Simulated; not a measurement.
# Ba₂ZrS₄: crystal structure

Ba₂ZrS₄ (space group I4/mmm, No. 139), with a = 4.992 Å and c = 15.812 Å. The picture shows the structure after relaxing cell and atoms with PBE.

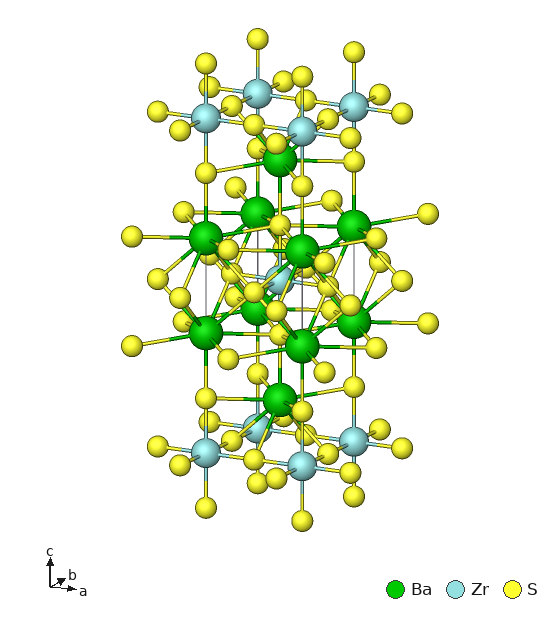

Atoms beyond the cell are drawn where they complete the neighbours of those inside.

**How many S atoms surround each Ba, and how far away?** Nine S, one at 3.08 Å and eight at 3.35–3.55 Å.

**How many S atoms surround each Zr, and how are they arranged?** Six S, at the corners of an octahedron, 2.50–2.59 Å away.

The structure is taken as given: this run doesn't tell whether it is the form that the compound takes at room conditions.

The run (cell relaxation, PBE, Ba2ZrS4, 7 atoms, k-mesh 8×8×8, cutoff 420 eV) took 42 s on 1 thread of Intel Xeon 6975P-C (Granite Rapids), shared host.
